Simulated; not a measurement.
**Single-point calculation of Ni**

The run: single-point calculation of Ni (Fm-3m, 6 atoms in the cell). Method and program: DFT PBEsol, scalar-relativistic, plane waves, PAW, spin-polarised.

The structure derives from an entry of the Crystallography Open Database. It belongs to a series of runs on one base structure; here: the relaxed cell repeated 6 times. Figures and captions count atoms from 1; the log counts them from 0 in places.

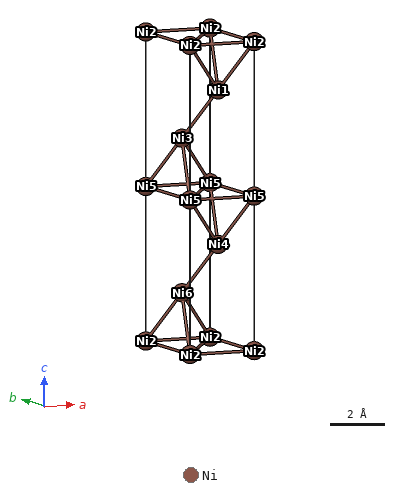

**Figure 1.** The structure as given in the input (ball-and-stick view of the reduced cell, seen at an oblique angle; atoms are numbered from 1 in the order of the input). An atom can appear more than once, as a periodic image.

### Summary

| quantity | value |
| --- | --- |
| outcome | converged |
| space group (tolerance 0.01 Å) | Fm-3m (225) |
| electrons treated | 108 |
| free energy | −34829.8966 eV |
| Fermi energy | 19.086 eV |
| gap on the k-point mesh | none (metallic) |
| net moment of the cell | 3.74 μB |
| integrated absolute moment | 4.22 μB |
| pressure | 0.06 GPa |
| largest force (length of the vector) | under 0.001 eV/Å |
| hardware | 2 threads of Arm Neoverse V1, 24 GiB of memory available, shared host |
| wall time | 2.6 min (CPU time 5.2 min) |
| peak memory | 2 GiB |

### Input file
```yaml
crystal:
  lattice:
    - [1.7315753458, -1.7315753458, 0.0]
    - [1.7315753458, 0.0, -1.7315753458]
    - [6.9263013834, 6.9263013834, 6.9263013834]
  atoms:
    - { symbol: Ni, position: [0.6666666667, 0.6666666667, 0.1666666667], spin: 0.73 }
    - { symbol: Ni, position: [0.0, 0.0, 0.0], spin: 0.73 }
    - { symbol: Ni, position: [0.3333333333, 0.3333333333, 0.3333333333], spin: 0.73 }
    - { symbol: Ni, position: [0.6666666667, 0.6666666667, 0.6666666667], spin: 0.73 }
    - { symbol: Ni, position: [0.0, 0.0, 0.5], spin: 0.73 }
    - { symbol: Ni, position: [0.3333333333, 0.3333333333, 0.8333333333], spin: 0.73 }
basis:
  ecutwfc: 420
kpoints:
  mp_grid: { grid: [27, 27, 5] }
hamiltonian:
  xc: pbesol
scf:
  occupations: { method: gaussian, width: 0.15 }
output:
  forces: true
  stress: true
  eigenvalues: true
  populations: true
  write_density: true
  write_potential: true
  elf: true
  volumetric_format: npy
magnetization:
  spin_polarized: true
```

Launch command:
```bash
dft run input.yaml --threads 2 --pin off --max-ram 5120MiB --backend cpu --events-out ev --progress --plain --runs-dir out
```

### What the program printed
```
Engine: dft, aarch64-unknown-linux-gnu
Pseudopotentials: kind: paw
Pseudopotential: Ni, paw, valence charge 18, recommended cutoff 420 eV (normal), Ni.paw
Functional definition: PBEsol
  exchange = pbesol_x
  correlation = pbesol_c
Crystal: 6 atoms, lattice volume = 62.302 Å³
Basis set: ecut = 420 eV, 1187 PW (Γ), exchange–correlation on 36×36×162 points (8 copies of the dense FFT grid, shifted against one another)
Bands: 68, of which v1, the nominal top of the filled ones, is band 54 counted from 1 (53 counted from 0)
Symmetry: 72 space group operations
Space group: Fm-3m (ITA 225), of the structure as read, at distance tolerance 4.0e-5 Å
Magnetic group: BNS 225.116 (UNI 1618), of the structure as read, at distance tolerance 4.0e-5 Å
k-points: 347 of 3645
Non-local potential: Ni, projectors of the file, l = 0: 3, l = 1: 2, l = 2: 3, l = 3: 1
PAW form: soft (Blöchl's): semilocal exchange-correlation on the pseudo side does not see the compensation charge
PAW frozen core: Ni, regenerated for the run's functional, and the local potential with it (the file was generated under x = pbe(κ = 0.804, μ = 0.2195149727645171), c = pbe(β = 0.06672455060314922))
PAW one-centre angular grid: Ni, 590 points (default); XC on 64 Gauss nodes
Initial density: superposition of atomic densities (chi_scale 0.1, normalization cell)
Starting moments: Σ|m| = 4.38 μB on 6 of 6 sites
Initial wavefunctions: pseudopotential atomic-orbital guess
Functional: x = pbesol(κ = 0.804, μ = 0.12345679012345678), c = pbesol(β = 0.046)
SCF iter   1: F=—  HF=-34825.825510 eV  |F-HF|=—  |Δ(HF+E_count)|=         —  Δρ=9.82e-2 (↑2.48e-2 ↓9.82e-2)  dr2=5.43e0  dr2_m=8.10e-1  M=4.954 μB ∫|m|=5.222 μB  β_m=0.30  ethr=3.10e-3  ⟨swp⟩=4.9  Hψ=145226  notcnv=0  defer=643
Mixer restart at iter 1: flushing history
preconditioner: auto → Kerker (q_TF=auto, 2.990 Å⁻¹)  [metal: Δε(μ)=0.001 eV  Ē_g=9.280 eV  σ=0.150 eV  W_gap=0.00  n_scr=16 (ndim 8)  ℏωp=36.4 eV  f_vac=0.000  D(μ)=8.53/eV (n_scr^D=108)]
spin=Collinear: Kerker preconditioning applied to the charge; magnetization (m = ρ↑ − ρ↓) channel mixes plain (no charge-response kernel on spin).
SCF iter   2: F=—  HF=-34824.373947 eV  |F-HF|=—  |Δ(HF+E_count)|=    1.45e0  Δρ=2.29e-2 (↑2.29e-2 ↓2.02e-2)  dr2=7.72e-2  dr2_m=1.90e-1  M=4.564 μB ∫|m|=4.886 μB  β_m=0.31  ethr=3.10e-3  ⟨swp⟩=2.2  Hψ=76725  notcnv=0  defer=3760
SCF iter   3: F=—  HF=-34826.400826 eV  |F-HF|=—  |Δ(HF+E_count)|=    2.03e0  Δρ=1.78e-2 (↑1.78e-2 ↓9.74e-3)  dr2=1.02e-1  dr2_m=3.45e-2  M=4.324 μB ∫|m|=4.689 μB  β_m=0.51  ethr=7.15e-5  ⟨swp⟩=2.0  Hψ=84206  notcnv=0  defer=3799
SCF iter   4: F=—  HF=-34829.074617 eV  |F-HF|=—  |Δ(HF+E_count)|=    2.67e0  Δρ=2.05e-2 (↑1.21e-2 ↓2.05e-2)  dr2=3.47e-1  dr2_m=1.61e-2  M=3.975 μB ∫|m|=4.406 μB  β_m=0.55  ethr=7.15e-5  ⟨swp⟩=2.0  Hψ=86401  notcnv=0  defer=3789
SCF iter   5: F=—  HF=-34829.725360 eV  |F-HF|=—  |Δ(HF+E_count)|=   6.51e-1  Δρ=3.61e-3 (↑1.87e-3 ↓3.61e-3)  dr2=9.93e-3  dr2_m=1.37e-3  M=3.867 μB ∫|m|=4.311 μB  β_m=0.72  ethr=7.15e-5  ⟨swp⟩=2.0  Hψ=85623  notcnv=0  defer=3478
SCF iter   6: F=—  HF=-34829.880453 eV  |F-HF|=—  |Δ(HF+E_count)|=   1.55e-1  Δρ=3.71e-3 (↑1.53e-3 ↓3.71e-3)  dr2=1.07e-2  dr2_m=9.89e-4  M=3.775 μB ∫|m|=4.237 μB  β_m=0.86  ethr=9.20e-6  ⟨swp⟩=2.0  Hψ=72874  notcnv=0  defer=3328
SCF iter   7: F=—  HF=-34829.896627 eV  |F-HF|=—  |Δ(HF+E_count)|=   1.62e-2  Δρ=1.22e-4 (↑9.39e-5 ↓1.22e-4)  dr2=1.32e-5  dr2_m=1.19e-6  M=3.745 μB ∫|m|=4.213 μB  β_m=0.93  ethr=9.20e-6  ⟨swp⟩=2.0  Hψ=67900  notcnv=0  defer=3104
SCF iter   8: F=—  HF=-34829.896619 eV  |F-HF|=—  |Δ(HF+E_count)|=   7.98e-6  Δρ=5.70e-5 (↑3.77e-5 ↓5.70e-5)  dr2=3.53e-6  dr2_m=1.26e-7  M=3.744 μB ∫|m|=4.212 μB  β_m=0.97  ethr=1.22e-8  ⟨swp⟩=2.0  Hψ=86141  notcnv=0  defer=3074
SCF iter   9: F=—  HF=-34829.896617 eV  |F-HF|=—  |Δ(HF+E_count)|=   1.52e-6  Δρ=1.12e-4 (↑4.20e-5 ↓1.12e-4)  dr2=8.34e-6  dr2_m=8.52e-7  M=3.744 μB ∫|m|=4.212 μB  β_m=0.97  ethr=3.27e-9  ⟨swp⟩=2.0  Hψ=76401  notcnv=0  defer=3075
SCF iter  10: F=—  HF=-34829.896618 eV  |F-HF|=—  |Δ(HF+E_count)|=   1.04e-6  Δρ=1.62e-5 (↑4.43e-6 ↓1.62e-5)  dr2=1.47e-7  dr2_m=2.46e-8  M=3.744 μB ∫|m|=4.212 μB  β_m=0.98  ethr=3.27e-9  ⟨swp⟩=2.0  Hψ=67426  notcnv=0  defer=3075
SCF iter  11: F=—  HF=-34829.896618 eV  |F-HF|=—  |Δ(HF+E_count)|=  4.80e-10  Δρ=1.48e-6 (↑5.63e-7 ↓1.48e-6)  dr2=1.22e-9  dr2_m=1.83e-10  M=3.744 μB ∫|m|=4.212 μB  β_m=0.99  ethr=1.36e-10  ⟨swp⟩=2.0  Hψ=66333  notcnv=0  defer=3074
SCF iter  12: F=-34829.896618 eV  HF=-34829.896618 eV  |F-HF|=1.91e-9  |Δ(HF+E_count)|=   1.16e-9  Δρ=1.78e-6 (↑8.52e-7 ↓1.78e-6)  dr2=2.56e-9  dr2_m=1.46e-10  M=3.744 μB ∫|m|=4.212 μB  ethr=1.13e-12  ⟨swp⟩=9.5  Hψ=295225  notcnv=0
SCF 1 converged in 12 iterations: F = -34829.896618 eV  dr2 = 2.56e-9
  greatest PAW one-centre occupation: 1.001 electrons in one spin orbital (limit 2), on the Ni atom at site 5 (counted from 0), in its partial waves of l = 1
```

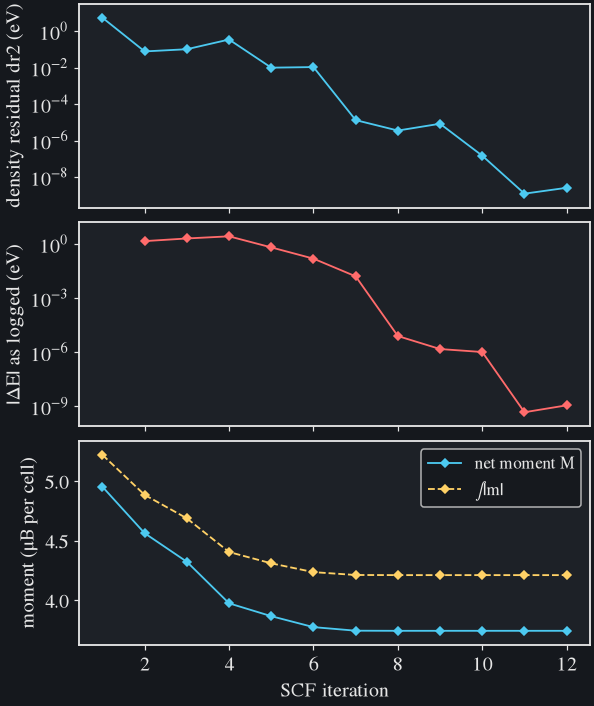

**Figure 2.** Convergence of the self-consistent field: density residual dr2, size of the energy change and magnetic moment against the SCF iteration. The residual falls unevenly and jumps up by a factor of two or more 3 times on the way down. The net moment goes from 5.0 to 3.7 μB per cell.

```
SCF converged after 12 iterations
Magnetization: 3.7444 μB (55.8722 up, 52.1278 down)
Absolute magnetization: 4.2170 μB (∫|ρ↑−ρ↓|, with the PAW one-centre terms)
Spin contamination: 0.0331 ħ² per cell (⟨S²⟩ above its minimum at these occupations)
Per-site moments (μB) at R_I (Å): [(0.6579736142923734, 1.0101371520492624), (0.6579736142923733, 1.0101371520492624), (0.6579736142923738, 1.0101371520492624), (0.6579736142923734, 1.0101371520492624), (0.6579736142923733, 1.0101371520492624), (0.6579736142923736, 1.0101371520492624)]
Free energy (F): -34829.896618 eV
Harris-Foulkes:  -34829.896618 eV  (|F-HF|=1.91e-9)
Internal energy: -34829.784091 eV  (E = F + TS)
E sigma→0 (E₀):  -34829.840355 eV
Entropy (-TS):   -0.112527 eV (-18.754 meV/atom)
Fermi energy:    19.085978 eV
--- Per-component energies (eV) ---
  E_band       = -1610.239164
  E_kinetic    = 1699.295942
  E_local      = -20148.385851  (includes V_loc(G=0)·N_el)
  E_nonlocal   = 3814.805690
  E_hartree    = 8407.276553
  E_xc         = -509.419940
  E_vxc        = -659.364087  (∫ρ·V_xc dr)
  E_paw        = -9564.648437  (= ΣΔE_a)
  E_vpaw       = -3131.156225  (= ΣTr[D̂ρ^β])
  E_aug_tail   = 0.002893  (compensation charges beyond the density's cutoff)
  E_ewald      = -18529.894675
  E_core_change = 1.183733  (= ΣΔE_core)
  E_smearing   = -0.112527  (= −TS)
  E_closure    = 0.000000  (closes the sum)
  Σ components = -34829.896618   (vs F -34829.896618, Δ=0.00e0)
--- Forces (eV/Å), atoms counted from 1 ---
  atom   1  Ni     0.00000000     0.00000000    -0.00000000
  atom   2  Ni     0.00000000     0.00000000     0.00000000
  atom   3  Ni     0.00000000     0.00000000     0.00000000
  atom   4  Ni     0.00000000     0.00000000     0.00000000
  atom   5  Ni     0.00000000     0.00000000     0.00000000
  atom   6  Ni     0.00000000     0.00000000     0.00000000
  max |Σ_I F_I| component: 1.76e-27 eV/Å
--- Stress (GPa, compression-positive) ---
        0.064244      -0.007705      -0.007705
       -0.007705       0.064244      -0.007705
       -0.007705      -0.007705       0.064244
  P = ⅓ Tr σ = 0.0642 GPa (0.642 kbar)
--- Band table (eV; the first three rows and the last of 694) ---
  k-point 0 ↑: bands = ["-84.3513", "-84.3408", "-84.3408", "-84.3197", "-84.3197", "-84.3091", "-44.9910", "-44.9260", "-44.9260", "-44.7948", "-44.7948", "-44.7665", "-44.7665", "-44.7571", "-44.7571", "-44.7571", "-44.7571", "-44.7382", "-44.7382", "-44.7382", "-44.7382", "-44.7288", "-44.7288", "-44.7286", "9.5833", "10.6744", "10.6744", "13.1227", "13.1227", "13.9038", "16.2625", "16.2625", "16.4705", "16.4705", "16.5142", "16.5144", "16.5144", "16.5188", "16.5188", "16.6676", "16.6676", "16.6676", "16.6676", "16.7110", "16.7110", "16.7110", "16.7110", "17.7263", "17.7263", "17.7263", "17.7263", "17.7756", "17.7756", "18.1343", "18.1343", "18.1343", "18.1343", "18.5045", "18.5045", "18.5571", "25.0088", "29.8783", "29.8783", "38.1277", "38.1277", "41.4321", "42.2746", "42.2746"]
  k-point 1 ↑: bands = ["-84.3508", "-84.3443", "-84.3367", "-84.3237", "-84.3161", "-84.3096", "-44.9882", "-44.9481", "-44.9011", "-44.8200", "-44.7725", "-44.7660", "-44.7660", "-44.7602", "-44.7602", "-44.7535", "-44.7535", "-44.7418", "-44.7418", "-44.7351", "-44.7351", "-44.7315", "-44.7292", "-44.7292", "9.6285", "10.2916", "11.1241", "12.6683", "13.4693", "13.8855", "16.1954", "16.2527", "16.3375", "16.5015", "16.5252", "16.5252", "16.5259", "16.5259", "16.6214", "16.6214", "16.6586", "16.6586", "16.7117", "16.7117", "16.7479", "16.7479", "16.8434", "17.7265", "17.7265", "17.7517", "17.7517", "17.7708", "17.7708", "18.0128", "18.0128", "18.2522", "18.2522", "18.3714", "18.4871", "18.4871", "25.2939", "28.4449", "31.4124", "36.4033", "39.8149", "41.4689", "41.9908", "42.5901"]
  k-point 2 ↑: bands = ["-84.3495", "-84.3473", "-84.3324", "-84.3280", "-84.3132", "-84.3110", "-44.9798", "-44.9663", "-44.8743", "-44.8469", "-44.7648", "-44.7648", "-44.7629", "-44.7629", "-44.7540", "-44.7496", "-44.7496", "-44.7457", "-44.7457", "-44.7401", "-44.7324", "-44.7324", "-44.7304", "-44.7304", "9.7634", "9.9858", "11.6249", "12.1523", "13.6952", "13.8233", "16.1535", "16.1611", "16.4080", "16.4649", "16.5468", "16.5468", "16.5563", "16.5563", "16.5796", "16.5796", "16.6033", "16.6033", "16.7455", "16.7455", "16.7597", "16.7597", "17.3517", "17.7404", "17.7404", "17.7577", "17.7577", "17.8102", "17.8102", "17.9005", "17.9005", "17.9098", "18.3557", "18.3557", "18.4362", "18.4362", "26.0610", "27.1501", "33.0234", "34.6924", "41.3285", "41.5782", "41.7546", "42.3636"]
  k-point 346 ↓: bands = ["-83.4765", "-83.4765", "-83.4765", "-83.4765", "-83.4765", "-83.4765", "-44.1318", "-44.1318", "-44.1318", "-44.1258", "-44.1258", "-44.1258", "-44.0878", "-44.0878", "-44.0878", "-44.0785", "-44.0785", "-44.0785", "-43.9993", "-43.9993", "-43.9993", "-43.9960", "-43.9960", "-43.9960", "15.7224", "15.7224", "15.7224", "15.7480", "15.7480", "15.7480", "15.7632", "15.7632", "15.7632", "15.7821", "15.7821", "15.7821", "16.7488", "16.7488", "16.7488", "16.8211", "16.8211", "16.8211", "18.1750", "18.1750", "18.1750", "18.2063", "18.2063", "18.2063", "19.0764", "19.0764", "19.0764", "19.1489", "19.1489", "19.1489", "24.2680", "24.2680", "24.2680", "24.3120", "24.3120", "24.3120", "26.3927", "26.3927", "26.3927", "26.6416", "26.6416", "26.6416", "30.8222", "30.8222"]
--- Löwdin populations: 6 sites ---
  site symbol       q [e]    m [muB]
     0     Ni     17.7758     0.6510
     1     Ni     17.7758     0.6510
     2     Ni     17.7758     0.6510
     3     Ni     17.7758     0.6510
     4     Ni     17.7758     0.6510
     5     Ni     17.7758     0.6510
  spilling = 0.012458 (of n_electrons = 108.000000)
```

### File populations.tsv
```
# site	symbol	l	j	q_up	q_dn
# orbitals = lowdin
# n_electrons = 108.000000
# spilling = 0.012458
0	Ni	0_3S	-	0.997776	0.997849
0	Ni	0_4S	-	0.472072	0.482497
0	Ni	1_3P	-	2.998972	2.998928
0	Ni	2_3D	-	4.744538	4.083125
1	Ni	0_3S	-	0.997776	0.997849
1	Ni	0_4S	-	0.472072	0.482497
1	Ni	1_3P	-	2.998972	2.998928
1	Ni	2_3D	-	4.744538	4.083125
2	Ni	0_3S	-	0.997776	0.997849
2	Ni	0_4S	-	0.472072	0.482497
2	Ni	1_3P	-	2.998972	2.998928
2	Ni	2_3D	-	4.744538	4.083125
3	Ni	0_3S	-	0.997776	0.997849
3	Ni	0_4S	-	0.472072	0.482497
3	Ni	1_3P	-	2.998972	2.998928
3	Ni	2_3D	-	4.744538	4.083125
4	Ni	0_3S	-	0.997776	0.997849
4	Ni	0_4S	-	0.472072	0.482497
4	Ni	1_3P	-	2.998972	2.998928
4	Ni	2_3D	-	4.744538	4.083125
5	Ni	0_3S	-	0.997776	0.997849
5	Ni	0_4S	-	0.472072	0.482497
5	Ni	1_3P	-	2.998972	2.998928
5	Ni	2_3D	-	4.744538	4.083125
```

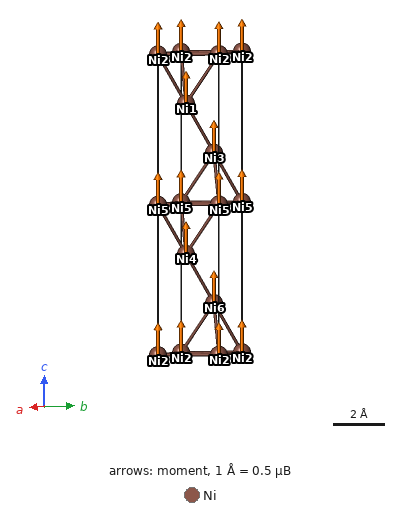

**Figure 3.** Magnetic moments of the sites as orange arrows (ball-and-stick view of the reduced cell, seen at an oblique angle; atoms are numbered from 1 in the order of the input); small moments hardly show. The run is collinear, so the axis drawn is arbitrary. Site moments: all 6 Ni atoms (0.66 μB). They are counted near the atoms and needn't add up to the moment of the cell.

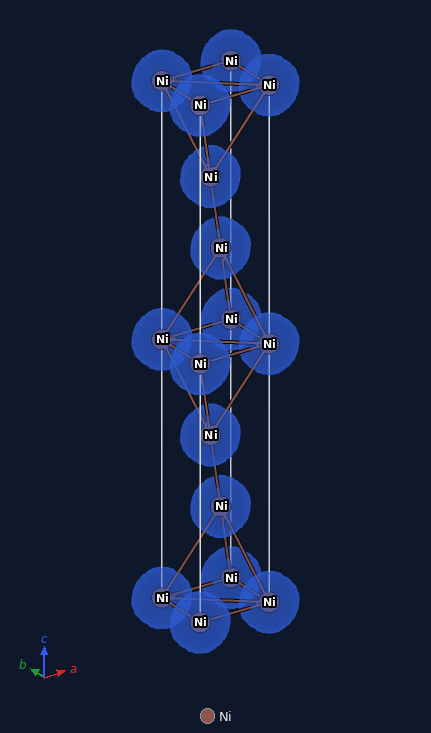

**Figure 4.** Isosurfaces of the spin density (up minus down) at +0.1 (blue) and −0.1 e/Å³ (red), seen slightly off an axis. Sticks mark near contacts. The outline is the calculation cell. The cell of the calculation (6 atoms) carries 3.7 μB net. Only one sign reaches the isovalue. The fields are those of the smooth PAW valence density.

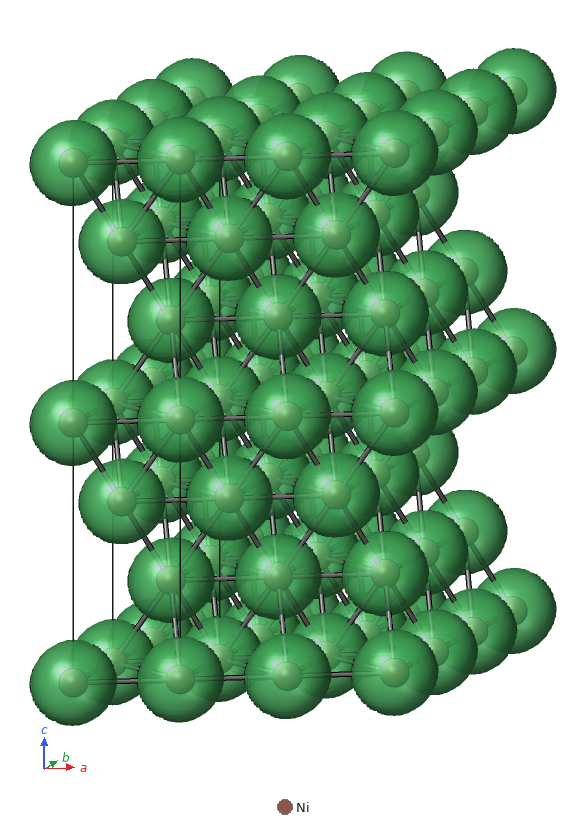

**Figure 5.** Isosurface of the valence electron density at 0.5 e/Å³ (green), seen slightly off an axis. Sticks mark near contacts. The outline is the calculation cell. At this value the density breaks into separate islands; it holds about 90 % of the electrons treated as valence (semicore included). It is pinched off along the Ni–Ni (2.45 Å) contacts. On the grid the lowest density along these lines, outside the cores, is 0.35 e/Å³ (Ni–Ni, 2.45 Å).
